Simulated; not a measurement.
# Density of states and valence spectrum of 1T-PtSe₂ monolayer compressed by 1 %

1T-PtSe₂ monolayer compressed by 1 %; a = 3.687 Å in the plane. Computed with PBEsol (a plane-wave cutoff of 420 eV and 12 × 12 × 1 k-points). Each shell's density of states is weighted with its atomic cross section and broadened (Gaussian of 0.35 eV, Lorentzian of 0.05 eV growing by 0.03 eV per eV of depth). Atoms further below the surface count less.

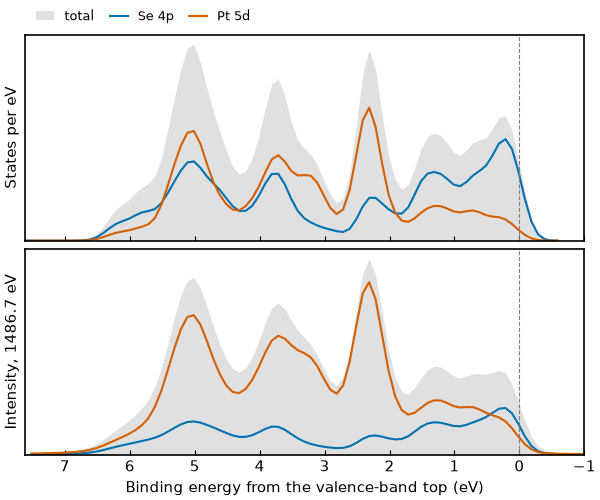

Of the filled states in the plot 47 % are Pt 5d, but they give 74 % of the intensity that these states yield at 1486.7 eV, since their cross section per electron is the larger one. In the plot the spectrum peaks at 0.3 eV (Se 4p, 55 %), 1.3 eV (Pt 5d, 62 %), 2.3 eV (Pt 5d, 88 %), 3.7 eV (Pt 5d, 79 %) and 5.0 eV (Pt 5d, 79 %). Deeper filled states (mostly Se 4s, near 13.3 eV) aren't shown.

The levels are Kohn–Sham ones, so measured peaks can lie elsewhere, and satellites and background are missing. Spin–orbit coupling is left out; with Pt it would split and shift some states.

Measured cost: 3.9 s on 4 threads of Intel Xeon Platinum 8375C at 2.90GHz (Ice Lake), shared host (SCF, states at listed k-points and DOS, PBEsol, PtSe2, 3 atoms, k-mesh 12×12×1, cutoff 420 eV).
